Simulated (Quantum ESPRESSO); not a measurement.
**ErN: which magnetic order is lowest**

Wanted: the moments of ErN and the energy of each order that was tried.

Program: Quantum ESPRESSO 7.5. Level of theory: PBE; plane waves with SSSP 1.3 efficiency PBE potentials, no spin-orbit coupling. Results are calculated unless marked as measured.

The database entry behind the starting cell differs from later determinations by our own check (about 0.15 % long), so it need not match the best structure at ambient conditions.

### 1. Set-up

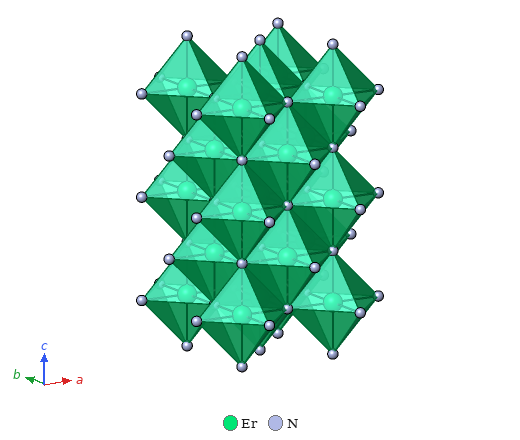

The starting structure, seen from a free direction (erbium green, nitrogen light blue). 1×1×2 cells are drawn. This picture shows the conventional cell, with its axes. Some periodic images of atoms are drawn too.

The cell comes from the Crystallography Open Database.

### 2. Start 1: ferro +

The signs are those of the starting moments on the seeded atoms, the atoms that are given a moment.

Input file pw.in:

```
&CONTROL
  calculation = 'scf'
  prefix = 'pwscf'
  outdir = './tmp'
  pseudo_dir = './pseudo'
  disk_io = 'nowf'
/
&SYSTEM
  ibrav = 0
  nat = 2
  ntyp = 2
  ecutwfc = 60
  ecutrho = 480
  nbnd = 22
  occupations = 'smearing'
  smearing = 'fd'
  degauss = 0.00999582
  nspin = 2
  starting_magnetization(1) = 0.1364
  starting_magnetization(2) = 0
/
&ELECTRONS
  conv_thr = 4d-09
  electron_maxstep = 150
  mixing_beta = 0.3
/
ATOMIC_SPECIES
Er    167.2590 Er.paw.z_22.atompaw.wentzcovitch.v1.2.upf
N      14.0070 N.pbe-n-radius_5.UPF
CELL_PARAMETERS angstrom
   0.0000000000    2.4240500000    2.4240500000
   2.4240500000    0.0000000000    2.4240500000
   2.4240500000    2.4240500000    0.0000000000
ATOMIC_POSITIONS crystal
Er      0.0000000000    0.0000000000    0.0000000000
N       0.5000000000    0.5000000000    0.5000000000
K_POINTS automatic
8 8 8 0 0 0
```

Launch:

```sh
> OMP_NUM_THREADS=1 mpirun -n 2 pw.x -nk 2 -in pw.in > pw.out
```

The log of the run:

```text
Program PWSCF v.7.5 starts

     file Er.paw.z_22.atompaw.wentzcovitch.v1.2.upf: wavefunction(s)  6S 0P 5D 0D 4F 0F renormalized
     Message from routine setup:
     using ibrav=0 with symmetry is DISCOURAGED, use correct ibrav instead

     K-points division:     npool     =       2
     Subspace diagonalization in iterative solution of the eigenvalue problem:

     G-vector sticks info
     --------------------
     sticks:   dense  smooth     PW     G-vecs:    dense   smooth      PW
     Sum        1393     685    211                34327    12039    2085

     Using Slab Decomposition

     bravais-lattice index     =            0
     lattice parameter (alat)  =       6.4782  a.u.
     unit-cell volume          =     192.2433 (a.u.)^3
     number of atoms/cell      =            2
     number of atomic types    =            2
     number of electrons       =        27.00
     number of Kohn-Sham states=           22
     kinetic-energy cutoff     =      60.0000  Ry
     charge density cutoff     =     480.0000  Ry
     scf convergence threshold =      4.0E-09
     mixing beta               =       0.3000
     number of iterations used =            8  plain     mixing
     Exchange-correlation= PBE
                           (   1   4   3   4   0   0   0)

     celldm(1)=   6.478216  celldm(2)=   0.000000  celldm(3)=   0.000000
     celldm(4)=   0.000000  celldm(5)=   0.000000  celldm(6)=   0.000000

     crystal axes: (cart. coord. in units of alat)
               a(1) = (   0.000000   0.707107   0.707107 )
               a(2) = (   0.707107   0.000000   0.707107 )
               a(3) = (   0.707107   0.707107   0.000000 )

     reciprocal axes: (cart. coord. in units 2 pi/alat)
               b(1) = ( -0.707107  0.707107  0.707107 )
               b(2) = (  0.707107 -0.707107  0.707107 )
               b(3) = (  0.707107  0.707107 -0.707107 )

     PseudoPot. # 1 for Er read from file:
     Er.paw.z_22.atompaw.wentzcovitch.v1.2.upf
     Pseudo is Projector augmented-wave + core cor, Zval = 22.0
     Generated using ATOMPAW code
     Shape of augmentation charge: BESSEL
     Using radial grid of 1114 points,  8 beta functions with:
                l(1) =   0
                l(2) =   0
                l(3) =   1
                l(4) =   1
                l(5) =   2
                l(6) =   2
                l(7) =   3
                l(8) =   3
     Q(r) pseudized with 0 coefficients

     PseudoPot. # 2 for N  read from file:
     N.pbe-n-radius_5.UPF
     Pseudo is Ultrasoft + core correction, Zval =  5.0
     Generated using "atomic" code by A. Dal Corso  v.5.1
     Using radial grid of 1085 points,  4 beta functions with:
                l(1) =   0
                l(2) =   0
                l(3) =   1
                l(4) =   1
     Q(r) pseudized with 0 coefficients

     atomic species   valence    mass     pseudopotential
     Er               22.00   167.25900     Er( 1.00)
     N                 5.00    14.00700     N ( 1.00)

     Starting magnetic structure
     atomic species   magnetization
     Er              0.136
     N               0.000

     48 Sym. Ops., with inversion, found

   Cartesian axes

     site n.     atom                  positions (alat units)
         1        Er     tau(   1) = (   0.0000000   0.0000000   0.0000000  )
         2        N      tau(   2) = (   0.7071068   0.7071068   0.7071068  )

     number of k points=    29  Fermi-Dirac smearing, width (Ry)=  0.0100
                       cart. coord. in units 2pi/alat
        k(    1) = (   0.0000000   0.0000000   0.0000000), wk =   0.0019531
        k(    2) = (   0.0883883   0.0883883  -0.0883883), wk =   0.0156250
        k(    3) = (   0.1767767   0.1767767  -0.1767767), wk =   0.0156250
        k(    4) = (   0.2651650   0.2651650  -0.2651650), wk =   0.0156250
        k(    5) = (  -0.3535534  -0.3535534   0.3535534), wk =   0.0078125
        [... 24 further k-points ...]

     Dense  grid:    34327 G-vectors     FFT dimensions: (  45,  45,  45)

     Smooth grid:    12039 G-vectors     FFT dimensions: (  32,  32,  32)

     Generating pointlists ...
     new r_m :   0.2917 (alat units)  1.8896 (a.u.) for type    1
     new r_m :   0.2917 (alat units)  1.8896 (a.u.) for type    2

     Initial potential from superposition of free atoms

     starting charge      26.9958, renormalised to      27.0000
     Starting wfcs are   36 randomized atomic wfcs
     Checking if some PAW data can be deallocated...

     Self-consistent Calculation

     iteration #  1     ecut=    60.00 Ry     beta= 0.30
     Davidson diagonalization with overlap
     ethr =  1.00E-02,  avg # of iterations =  5.9

     total energy              =    -906.12475208 Ry
     estimated scf accuracy    <       0.70624885 Ry

     total magnetization       =     3.00 Bohr mag/cell
     absolute magnetization    =     3.03 Bohr mag/cell

     iteration #  2     ecut=    60.00 Ry     beta= 0.30
     Davidson diagonalization with overlap
     ethr =  2.62E-03,  avg # of iterations =  2.0

     total energy              =    -905.71893998 Ry
     estimated scf accuracy    <       3.09436291 Ry

     total magnetization       =     1.04 Bohr mag/cell
     absolute magnetization    =     1.04 Bohr mag/cell

     iteration #  3     ecut=    60.00 Ry     beta= 0.30
     Davidson diagonalization with overlap
     ethr =  2.62E-03,  avg # of iterations =  1.8

     total energy              =    -906.29234601 Ry
     estimated scf accuracy    <       0.49278512 Ry

     total magnetization       =     3.26 Bohr mag/cell
     absolute magnetization    =     3.30 Bohr mag/cell

     [... further iterations left out ...]

     iteration # 14     ecut=    60.00 Ry     beta= 0.30
     Davidson diagonalization with overlap
     ethr =  9.71E-08,  avg # of iterations =  1.4

     total energy              =    -906.30062233 Ry
     estimated scf accuracy    <       0.00000140 Ry

     total magnetization       =     2.96 Bohr mag/cell
     absolute magnetization    =     2.96 Bohr mag/cell

     iteration # 15     ecut=    60.00 Ry     beta= 0.30
     Davidson diagonalization with overlap
     ethr =  5.19E-09,  avg # of iterations =  2.1

     total energy              =    -906.30062281 Ry
     estimated scf accuracy    <       0.00000014 Ry

     total magnetization       =     2.96 Bohr mag/cell
     absolute magnetization    =     2.96 Bohr mag/cell

     iteration # 16     ecut=    60.00 Ry     beta= 0.30
     Davidson diagonalization with overlap
     ethr =  5.17E-10,  avg # of iterations =  2.7

     total energy              =    -906.30062287 Ry
     estimated scf accuracy    <       0.00000001 Ry

     total magnetization       =     2.96 Bohr mag/cell
     absolute magnetization    =     2.96 Bohr mag/cell

     iteration # 17     ecut=    60.00 Ry     beta= 0.30
     Davidson diagonalization with overlap
     ethr =  5.17E-11,  avg # of iterations =  2.6

     Magnetic moment per site  (integrated on atomic sphere of radius R)
     atom   1 (R=0.292)  charge= 18.6402  magn=  2.7859
     atom   2 (R=0.292)  charge=  5.2053  magn=  0.1412

     End of self-consistent calculation

     [... lines left out ...]
     the Fermi energy is    15.7756 ev

!    total energy              =    -906.30062288 Ry
     estimated scf accuracy    <          9.0E-10 Ry
     smearing contrib. (-TS)   =      -0.03966086 Ry
     internal energy E=F+TS    =    -906.26096202 Ry

     The total energy is F=E-TS. E is the sum of the following terms:
     one-electron contribution =    -211.39261961 Ry
     hartree contribution      =     112.93891125 Ry
     xc contribution           =     -38.56283476 Ry
     ewald contribution        =    -280.89430932 Ry
     one-center paw contrib.   =    -488.35010959 Ry

     total magnetization       =     2.96 Bohr mag/cell
     absolute magnetization    =     2.96 Bohr mag/cell

     convergence has been achieved in  17 iterations

=------------------------------------------------------------------------------=
   JOB DONE.
=------------------------------------------------------------------------------=
```

Elapsed: 47 s, on 2 MPI ranks of Intel Xeon at 2.60GHz (Ice Lake), shared host; peak memory 0.51 GiB.

Spin moment in the atom's sphere by atom:

| atom | spin moment in the atom's sphere (μB) |
| --- | --- |
| Er1 | 2.79 |
| N2 | 0.14 |

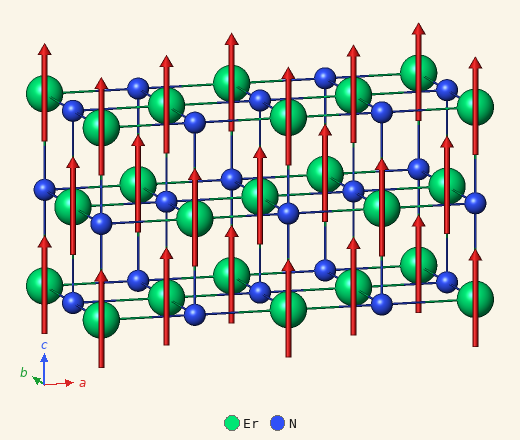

Spin moment in the atom's sphere as arrows, the longest 2.79 μB. Up and down stand for the sign. Arrows give size and sign along the axis of quantisation, drawn up and down the page. 2×1×1 conventional cells are drawn. Some periodic images of atoms are drawn too.

This step gave:

```
smearing term TS       : 0.5396 eV
magnetization          : 2.957 μB
absolute magnetization : 2.961 μB
final state            : ferromagnetic
```

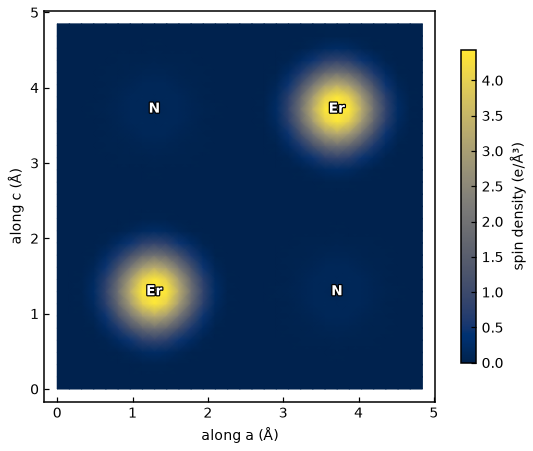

Spin density in the ac plane of the conventional cell at fractional y = 0.000, with atoms of Er and N within 0.2 Å of it. The map starts off the cell's origin, so that atoms lie inside it.

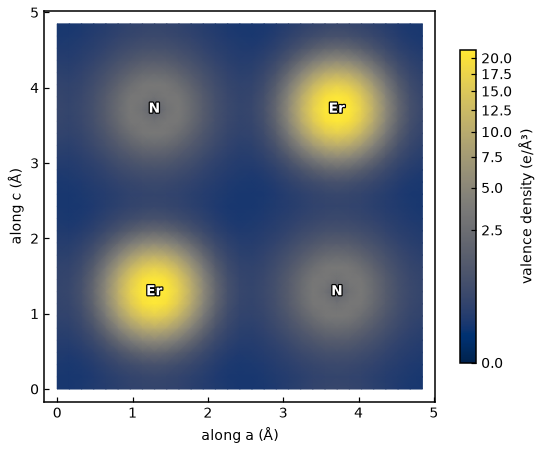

Valence density in the ac plane of the conventional cell at fractional y = 0.000, with atoms of Er and N within 0.2 Å of it. It is the smooth field of the valence electrons, not physical close to the nuclei. The map starts off the cell's origin, so that atoms lie inside it. The colour scale is stretched toward low values.

### 3. Run 2, typed as antiferro q=(0,1/2,1/2) +−

This order needs a doubled cell of 4 atoms. The wavevector q is in fractions of the reciprocal vectors of the crystal's primitive cell, as the cells of these inputs are built from it; moments change sign between cells as cos(2π q·R).

Input file pw.in:

```
&CONTROL
  calculation = 'scf'
  prefix = 'pwscf'
  outdir = './tmp'
  pseudo_dir = './pseudo'
  disk_io = 'nowf'
/
&SYSTEM
  ibrav = 0
  nat = 4
  ntyp = 3
  ecutwfc = 60
  ecutrho = 480
  nbnd = 36
  occupations = 'smearing'
  smearing = 'fd'
  degauss = 0.00999582
  nspin = 2
  starting_magnetization(1) = 0.1364
  starting_magnetization(2) = -0.1364
  starting_magnetization(3) = 0
/
&ELECTRONS
  conv_thr = 8d-09
  electron_maxstep = 150
  mixing_beta = 0.3
/
ATOMIC_SPECIES
Er1   167.2590 Er.paw.z_22.atompaw.wentzcovitch.v1.2.upf
Er2   167.2590 Er.paw.z_22.atompaw.wentzcovitch.v1.2.upf
N      14.0070 N.pbe-n-radius_5.UPF
CELL_PARAMETERS angstrom
   0.0000000000    2.4240500000    2.4240500000
   4.8481000000    0.0000000000    4.8481000000
   4.8481000000    2.4240500000    2.4240500000
ATOMIC_POSITIONS crystal
Er1     0.0000000000    0.0000000000    0.0000000000
Er2     0.0000000000    0.5000000000    0.0000000000
N       0.5000000000    0.0000000000    0.5000000000
N       0.5000000000    0.5000000000    0.5000000000
K_POINTS automatic
8 4 8 0 0 0
```

The log of the run:

```text
[banner, memory and clock lines left out]
Program PWSCF v.7.5 starts

     file Er.paw.z_22.atompaw.wentzcovitch.v1.2.upf: wavefunction(s)  6S 0P 5D 0D 4F 0F renormalized
     file Er.paw.z_22.atompaw.wentzcovitch.v1.2.upf: wavefunction(s)  6S 0P 5D 0D 4F 0F renormalized
     Message from routine setup:
     using ibrav=0 with symmetry is DISCOURAGED, use correct ibrav instead

     bravais-lattice index     =            0
     lattice parameter (alat)  =       6.4782  a.u.
     unit-cell volume          =     384.4867 (a.u.)^3
     number of atoms/cell      =            4
     number of atomic types    =            3
     number of electrons       =        54.00
     number of Kohn-Sham states=           36
     kinetic-energy cutoff     =      60.0000  Ry
     charge density cutoff     =     480.0000  Ry
     scf convergence threshold =      8.0E-09
     mixing beta               =       0.3000
     number of iterations used =            8  plain     mixing
     Exchange-correlation= PBE
                           (   1   4   3   4   0   0   0)

     celldm(1)=   6.478216  celldm(2)=   0.000000  celldm(3)=   0.000000
     celldm(4)=   0.000000  celldm(5)=   0.000000  celldm(6)=   0.000000

     crystal axes: (cart. coord. in units of alat)
               a(1) = (   0.000000   0.707107   0.707107 )
               a(2) = (   1.414214   0.000000   1.414214 )
               a(3) = (   1.414214   0.707107   0.707107 )

     reciprocal axes: (cart. coord. in units 2 pi/alat)
               b(1) = ( -0.707107  0.707107  0.707107 )
               b(2) = ( -0.000000 -0.707107  0.707107 )
               b(3) = (  0.707107  0.707107 -0.707107 )

     PseudoPot. # 1 for Er read from file:
     Er.paw.z_22.atompaw.wentzcovitch.v1.2.upf
     Pseudo is Projector augmented-wave + core cor, Zval = 22.0

     PseudoPot. # 2 for Er read from file:
     Er.paw.z_22.atompaw.wentzcovitch.v1.2.upf
     Pseudo is Projector augmented-wave + core cor, Zval = 22.0

     PseudoPot. # 3 for N  read from file:
     N.pbe-n-radius_5.UPF
     Pseudo is Ultrasoft + core correction, Zval =  5.0

     atomic species   valence    mass     pseudopotential
     Er1              22.00   167.25900     Er( 1.00)
     Er2              22.00   167.25900     Er( 1.00)
     N                 5.00    14.00700     N ( 1.00)

     Starting magnetic structure
     atomic species   magnetization
     Er1             0.136
     Er2            -0.136
     N               0.000

     16 Sym. Ops., with inversion, found

   Cartesian axes

     site n.     atom                  positions (alat units)
         1        Er1    tau(   1) = (   0.0000000   0.0000000   0.0000000  )
         2        Er2    tau(   2) = (   0.7071068   0.0000000   0.7071068  )
         3        N      tau(   3) = (   0.7071068   0.7071068   0.7071068  )
         4        N      tau(   4) = (   1.4142136   0.7071068   1.4142136  )

     number of k points=    39  Fermi-Dirac smearing, width (Ry)=  0.0100
                       cart. coord. in units 2pi/alat
        k(    1) = (   0.0000000   0.0000000   0.0000000), wk =   0.0039062
        k(    2) = (   0.0883883   0.0883883  -0.0883883), wk =   0.0312500
        k(    3) = (   0.1767767   0.1767767  -0.1767767), wk =   0.0312500
        k(    4) = (   0.2651650   0.2651650  -0.2651650), wk =   0.0312500
        k(    5) = (  -0.3535534  -0.3535534   0.3535534), wk =   0.0078125
        [... 34 further k-points ...]

     Dense  grid:    68355 G-vectors     FFT dimensions: (  45,  96,  80)

     Smooth grid:    24189 G-vectors     FFT dimensions: (  32,  64,  60)

     Generating pointlists ...
     new r_m :   0.2917 (alat units)  1.8896 (a.u.) for type    1
     new r_m :   0.2917 (alat units)  1.8896 (a.u.) for type    2
     new r_m :   0.2917 (alat units)  1.8896 (a.u.) for type    3

     Initial potential from superposition of free atoms

     starting charge      53.9916, renormalised to      54.0000
     Starting wfcs are   72 randomized atomic wfcs
     Checking if some PAW data can be deallocated...

     Self-consistent Calculation

     iteration #  1     ecut=    60.00 Ry     beta= 0.30
     Davidson diagonalization with overlap
     ethr =  1.00E-02,  avg # of iterations =  2.0

     total energy              =   -1809.93057163 Ry
     estimated scf accuracy    <       4.91145740 Ry

     total magnetization       =    -3.15 Bohr mag/cell
     absolute magnetization    =     6.03 Bohr mag/cell

     iteration #  2     ecut=    60.00 Ry     beta= 0.30
     Davidson diagonalization with overlap
     ethr =  9.10E-03,  avg # of iterations =  6.2

     total energy              =   -1808.55518618 Ry
     estimated scf accuracy    <     125.96582265 Ry

     total magnetization       =    -0.51 Bohr mag/cell
     absolute magnetization    =     0.90 Bohr mag/cell

     [... further iterations left out ...]

     iteration # 87     ecut=    60.00 Ry     beta= 0.30
     Davidson diagonalization with overlap
     ethr =  8.81E-11,  avg # of iterations =  1.0

     total energy              =   -1812.60005821 Ry
     estimated scf accuracy    <       0.00000013 Ry

     total magnetization       =     0.00 Bohr mag/cell
     absolute magnetization    =     5.62 Bohr mag/cell

     iteration # 88     ecut=    60.00 Ry     beta= 0.30
     Davidson diagonalization with overlap
     ethr =  8.81E-11,  avg # of iterations =  1.0

     Magnetic moment per site  (integrated on atomic sphere of radius R)
     atom   1 (R=0.292)  charge= 18.6447  magn=  2.7529
     atom   2 (R=0.292)  charge= 18.6446  magn= -2.7530
     atom   3 (R=0.292)  charge=  5.2027  magn= -0.0350
     atom   4 (R=0.292)  charge=  5.2027  magn=  0.0349

     End of self-consistent calculation

     [... lines left out ...]
     the Fermi energy is    15.8378 ev

!    total energy              =   -1812.60005824 Ry
     estimated scf accuracy    <          2.3E-09 Ry
     smearing contrib. (-TS)   =      -0.08156430 Ry
     internal energy E=F+TS    =   -1812.51849394 Ry

     The total energy is F=E-TS. E is the sum of the following terms:
     one-electron contribution =    -422.90100051 Ry
     hartree contribution      =     225.97576829 Ry
     xc contribution           =     -77.12497569 Ry
     ewald contribution        =    -561.78861863 Ry
     one-center paw contrib.   =    -976.67966739 Ry

     total magnetization       =    -0.00 Bohr mag/cell
     absolute magnetization    =     5.62 Bohr mag/cell

     convergence has been achieved in  88 iterations
```

Elapsed: 17 min, on 2 MPI ranks; peak memory 1 GiB.

Spin moment in the atom's sphere by atom:

| atom | spin moment in the atom's sphere (μB) |
| --- | --- |
| Er1 | 2.75 |
| Er2 | -2.75 |
| N3 | -0.04 |
| N4 | 0.03 |

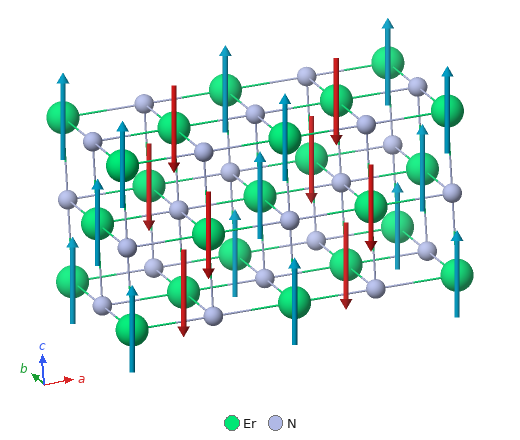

Spin moment in the atom's sphere as arrows, the longest 2.75 μB. Up and down stand for the sign. Arrows give size and sign along the axis of quantisation, drawn up and down the page. The two directions have two colours. 2×1×1 conventional cells are drawn. Some periodic images of atoms are drawn too.

Read from the output:

```yaml
smearing_term_ts: 1.110 eV
magnetization: 0 μB
absolute_magnetization: 5.619 μB
final_state: antiferromagnetic
```

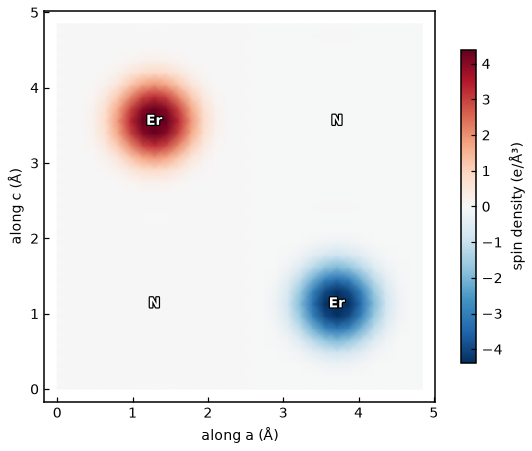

Spin density in the ac plane of the conventional cell at fractional y = 0.000, with atoms of Er and N within 0.2 Å of it. The map starts off the cell's origin, so that atoms lie inside it.

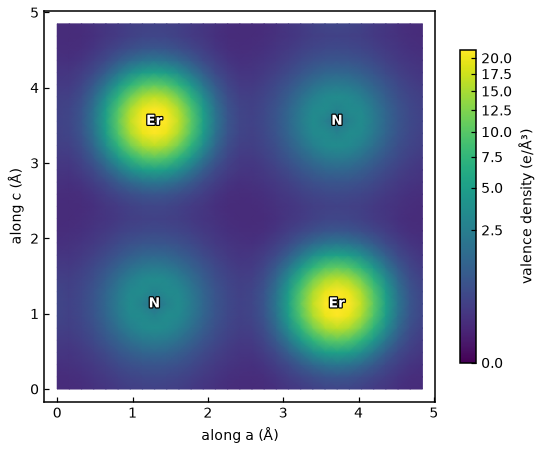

Valence density in the ac plane of the conventional cell at fractional y = 0.000, with atoms of Er and N within 0.2 Å of it. It is the smooth field of the valence electrons, not physical close to the nuclei. The map starts off the cell's origin, so that atoms lie inside it. The colour scale is stretched toward low values.

(Part 1 of 2 ends here.)

[Logs and program files are shortened in this print: banners, set-up blocks, solver, clock and traceback lines can be left out without a mark of their own.]

[Logs are printed without paths, hosts, clocks, repeated set-up lines and the standing remarks that a program may print on its own settings, such as how far it seeks lower states.]

[Hosts, paths, dates, database ids (printed as entryN), source tags and the programs' standing remarks are cut or masked in the printed files.]

[Where a cell is said to come from a database of computed structures, the database is the Materials Project.]
